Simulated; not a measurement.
**Field-gradient calculation, with input and output: InP**

InP (F-43m, 2 atoms in the cell), computed with DFT, PBE, dispersion d3bj, plane waves, PAW, no spin polarisation.

Figures and captions count atoms from 1; the log counts them from 0 in places.

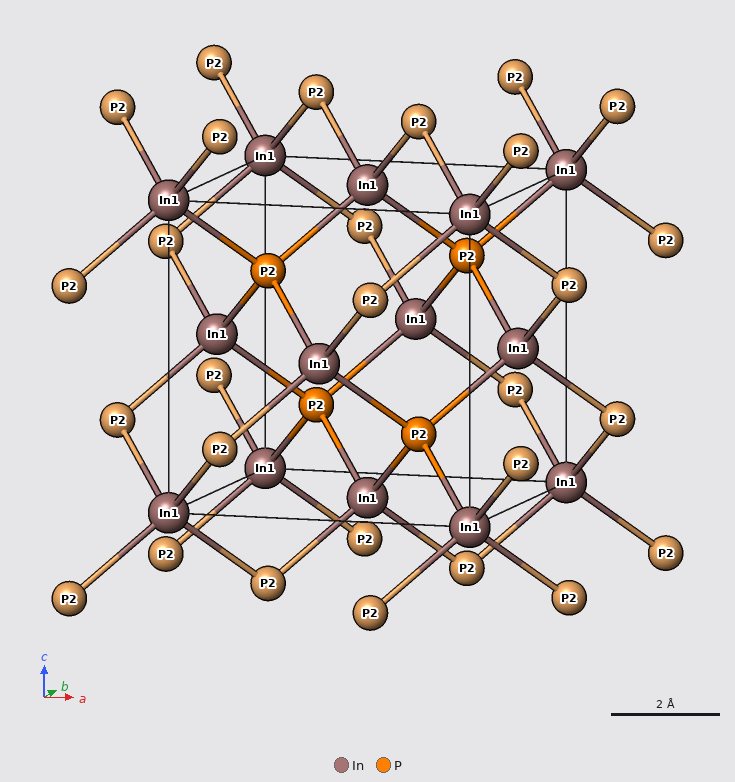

**Figure 1.** The input geometry (ball-and-stick view of the cell 4 times as large as that of the calculation, set on its symmetry axes, seen slightly off an axis; neighbours outside the cell are drawn fainter; atoms are numbered from 1 in the order of the input). Near neighbours in the crystal (not all of them lie inside the picture): In has 4 P at 2.54 Å; P has 4 In at 2.54 Å.

Input file
```yaml
crystal:
  lattice:
    - [0.0, 2.9305, 2.9305]
    - [2.9305, 0.0, 2.9305]
    - [2.9305, 2.9305, 0.0]
  atoms:
    - { symbol: In, position: [0.0, 0.0, 0.0] }
    - { symbol: P, position: [0.25, 0.25, 0.25] }
kpoints:
  mp_grid: { grid: [8, 8, 8] }
scf:
  occupations: { method: fermi_dirac, width: 0.02 }
  algorithm: density_mixing
  convergence: { dr2_threshold: 0.0001 }
hamiltonian:
  xc: pbe
  pseudopotentials: { kind: paw, frozen_core: stored }
  dispersion: d3bj
output:
  forces: true
  stress: true
  populations: true
  efg: { quadrupole_moments_barn: { In: 0.772 } }
```

Run on 1 thread of Intel Xeon @ 2.50GHz (Skylake/Cascade Lake), 64 GiB of memory available, shared host.

Launched with:
```bash
dft run input.yaml --threads 1 --pin off --max-ram 3072MiB --backend cpu --events-out ev --progress --plain --runs-dir out
```

Log
```
Warning: scf.convergence.dr2_threshold = 1e-4 eV is looser than this run's default, which is 1e-7 eV or tighter. The error in the forces grows as the threshold's square root, so leave the key out unless less accurate forces are enough
Warning: output.stress: scf.convergence.dr2_threshold = 1e-4 eV is looser than the 2e-10 eV advised for a printed stress (1e-10 eV for each atom of the cell: 2). What an SCF threshold leaves in a stress goes as its square root, and in the free energy as the threshold itself, and one threshold admits the most on a small cell: of the crystals measured, under no hybrid functional and no lock of the moments, on runs that ended without the residual-converged pass, on stresses that held no estimate of that error, the worst erred by over 100 MPa in a component at 1e-7 eV an atom and by under 5 at 1e-10. Set scf.convergence.dr2_threshold to 2e-10 eV or tighter. The threshold is an SCF's pass mark: one that does not reach it within its budget of iterations ends unconverged, or closes short of it on a stop that the run arms, and scf.convergence.dr2_threshold's page says what that costs each kind of run
In: output.efg is read without spin–orbit coupling, which moves field gradients at and beside such atoms by some per cent and up to a factor of two; PAW files take it under magnetization.noncollinear and magnetization.spin_orbit
Engine: dft, x86_64-unknown-linux-gnu
Pseudopotentials: kind: paw
Pseudopotential: In, paw, valence charge 13, recommended cutoff 420 eV (normal), In.paw
Pseudopotential: P, paw, valence charge 5, recommended cutoff 420 eV (normal), P.paw
Functional definition: PBE
  parameter kappa = 0.804
  parameter beta = 0.06672455060314922
  exchange = pbe_x(kappa = kappa, mu = beta*pi^2/3)
  correlation = pbe_c(beta = beta)
Crystal: 2 atoms, lattice volume = 50.333 Å³
Basis set: ecut = 420 eV, 941 PW (Γ), exchange–correlation on 60×60×60 points (8 copies of the dense FFT grid, shifted against one another)
Bands: 13, of which v1, the nominal top of the filled ones, is band 9 counted from 1 (8 counted from 0)
Symmetry: 24 space group operations
Space group: F-43m (ITA 216), of the structure as read, at distance tolerance 3.7e-5 Å
k-points: 29 of 512 (time reversal used)
Non-local potential: In, projectors of the file, l = 0: 2, l = 1: 2, l = 2: 2, l = 3: 2
Non-local potential: P, projectors of the file, l = 0: 2, l = 1: 2, l = 2: 2
PAW form: soft (Blöchl's): semilocal exchange-correlation on the pseudo side does not see the compensation charge
PAW one-centre angular grid: In, 590 points (default); XC on 64 Gauss nodes
PAW one-centre angular grid: P, 110 points (default); XC on 64 Gauss nodes
Initial density: superposition of atomic densities (neutral atoms: chi_scale 0, normalization atom), corrected by the library's trained network
Initial wavefunctions: pseudopotential atomic-orbital guess
Functional: x = pbe(κ = 0.804, μ = 0.2195149727645171), c = pbe(β = 0.06672455060314922)
SCF iter   1: F=—  HF=-6354.610752 eV  |F-HF|=—  |Δ(HF+E_count)|=         —  Δρ=1.96e-3  dr2=4.07e-3  ethr=1.77e-3  ⟨swp⟩=6.6  Hψ=2607  notcnv=0
preconditioner: auto → none  [insulator: Δε(μ)=0.702 eV  Ē_g=14.748 eV  σ=0.020 eV  W_gap=1.00  n_scr=14 (ndim 8)  ℏωp=22.2 eV  f_vac=0.021  D(μ)=0.00/eV (n_scr^D=0)  ε∞_Penn≈3.3]
SCF iter   2: F=—  HF=-6354.608663 eV  |F-HF|=—  |Δ(HF+E_count)|=   2.09e-3  Δρ=1.20e-3  dr2=7.25e-4  ethr=2.26e-5  ⟨swp⟩=3.0  Hψ=1084  notcnv=0
SCF iter   3: F=—  HF=-6354.608460 eV  |F-HF|=—  |Δ(HF+E_count)|=   2.03e-4  Δρ=3.61e-4  dr2=6.58e-5  ethr=4.03e-6  ⟨swp⟩=2.0  Hψ=647  notcnv=0
iter 4 did not close the SCF: its close was put off for the readings that it lacked (scf_convergence_deferred on its scf_iter line)
SCF iter   4: F=-6354.608501 eV  HF=-6354.608502 eV  |F-HF|=9.38e-7  |Δ(HF+E_count)|=   4.20e-5  Δρ=1.19e-4  dr2=5.46e-6  ethr=3.65e-7  ⟨swp⟩=2.0  Hψ=646  notcnv=0
iter 5 did not close the SCF: its close was put off for the readings that it lacked (scf_convergence_deferred on its scf_iter line)
SCF iter   5: F=-6354.608502 eV  HF=-6354.608503 eV  |F-HF|=1.19e-6  |Δ(HF+E_count)|=   1.86e-6  Δρ=6.54e-5  dr2=2.01e-6  ethr=3.03e-8  ⟨swp⟩=2.0  Hψ=638  notcnv=0
SCF iter   6: F=-6354.608503 eV  HF=-6354.608503 eV  |F-HF|=3.02e-8  |Δ(HF+E_count)|=   4.50e-7  Δρ=1.15e-5  dr2=5.79e-8  ethr=1.12e-8  ⟨swp⟩=3.0  Hψ=1770  notcnv=0
SCF 1 converged in 6 iterations: F = -6354.608503 eV  dr2 = 5.79e-8
  greatest PAW one-centre occupation: 0.981 electrons in one spin orbital (limit 2), on the In atom at site 0 (counted from 0), in its partial waves of l = 2
SCF converged after 6 iterations
Free energy (F): -6354.608503 eV
Harris-Foulkes:  -6354.608503 eV  (|F-HF|=3.02e-8)
Internal energy: -6354.608503 eV  (E = F + TS)
E sigma→0 (E₀):  -6354.608503 eV
Fermi energy:    7.365158 eV
--- Per-component energies (eV) ---
  E_band       = -52.082791
  E_kinetic    = 313.783946
  E_local      = -1398.245173  (includes V_loc(G=0)·N_el)
  E_nonlocal   = 401.492642
  E_hartree    = 551.616240
  E_xc         = -276.703370
  E_vxc        = -160.009012  (∫ρ·V_xc dr)
  E_paw        = -4725.217036  (= ΣΔE_a)
  E_vpaw       = -312.345035  (= ΣTr[D̂ρ^β])
  E_aug_tail   = 0.000030  (compensation charges beyond the density's cutoff)
  E_ewald      = -1220.708286
  E_disp       = -0.627496  (pairwise vdW)
  E_smearing   = -0.000000  (= −TS)
  E_closure    = 0.000000  (closes the sum)
  Σ components = -6354.608503   (vs F -6354.608503, Δ=0.00e0)
--- Forces (eV/Å), atoms counted from 1 ---
  atom   1  In     0.00000000    -0.00000000    -0.00000000
  atom   2  P     -0.00000000     0.00000000    -0.00000000
  max |Σ_I F_I| component: 8.33e-17 eV/Å
--- Stress (GPa, compression-positive) ---
        1.123671       0.000000      -0.000000
       -0.000000       1.123671       0.000000
        0.000000       0.000000       1.123671
  P = ⅓ Tr σ = 1.1237 GPa (11.237 kbar)
--- PAW observables at the nuclei: V_zz in 10²¹ V/m², potentials from the cell's mean, atoms counted from 1 ---
  atom   1  In V_zz =    -0.000000   η = 0.0000   by run symmetry: forbidden   C_q = -0.0000 MHz
            electrostatic potential = -7936.533756 V   contact ρ = none
  atom   2  P  V_zz =    +0.000000   η = 0.0000   by run symmetry: forbidden
            electrostatic potential = -1495.264807 V   contact ρ = none
--- Band table (eV; the first three rows and the last of 29) ---
  k-point 0: bands = ["-7.1903", "-7.1903", "-7.1903", "-7.0381", "-7.0381", "-4.5204", "6.9965", "6.9965", "6.9965", "7.7119", "11.0859", "11.0859", "11.0859"]
  k-point 1: bands = ["-7.2094", "-7.1829", "-7.1829", "-7.0380", "-7.0380", "-4.3418", "5.4593", "6.8105", "6.8105", "8.6538", "11.2396", "11.3627", "11.3627"]
  k-point 2: bands = ["-7.2528", "-7.1670", "-7.1670", "-7.0354", "-7.0354", "-3.8433", "3.5580", "6.4395", "6.4395", "8.7952", "11.7856", "11.7856", "12.3172"]
  k-point 28: bands = ["-7.3425", "-7.1302", "-7.0942", "-7.0586", "-7.0230", "-2.0633", "1.3993", "4.0455", "4.0868", "11.2877", "11.3771", "12.5667", "13.2013"]
--- Löwdin populations: 2 sites ---
  site symbol       q [e]
     0     In     12.6951
     1      P      5.2608
  spilling = 0.002446 (of n_electrons = 18.000000)
```

File populations.tsv
```
# site	symbol	l	j	q
# orbitals = lowdin
# n_electrons = 18.000000
# spilling = 0.002446
0	In	0_5S	-	1.027660
0	In	1_5P	-	1.688463
0	In	2_4D	-	9.979019
1	P	0_3S	-	1.407507
1	P	1_3P	-	3.853330
```

Results in brief

```json
{"quantity": "outcome", "value": "converged"}
{"quantity": "space group (tolerance 0.01 Å)", "value": "F-43m (216)"}
{"quantity": "electrons treated", "value": "18"}
{"quantity": "free energy", "value": "−6354.6085 eV"}
{"quantity": "Fermi energy", "value": "7.365 eV"}
{"quantity": "pressure", "value": "1.12 GPa"}
{"quantity": "field gradient V_zz (10²¹ V/m²)", "value": "zero at all sites"}
{"quantity": "largest force (length of the vector), held atoms and coordinates included", "value": "under 0.001 eV/Å"}
{"quantity": "wall time", "value": "2.6 s"}
{"quantity": "peak memory", "value": "0.35 GiB"}
```

Remarks

Settings chosen away from the usual ones: scf.algorithm = "density_mixing", scf.convergence.dr2_threshold = 0.0001, hamiltonian.dispersion = "d3bj". These settings are looser than, or depart from, a standard set-up, so the numbers are not reference values for this system. The program warns: the SCF threshold is loose for the printed forces; the field gradients leave out spin–orbit coupling; the SCF threshold is looser than advised for the printed stress.
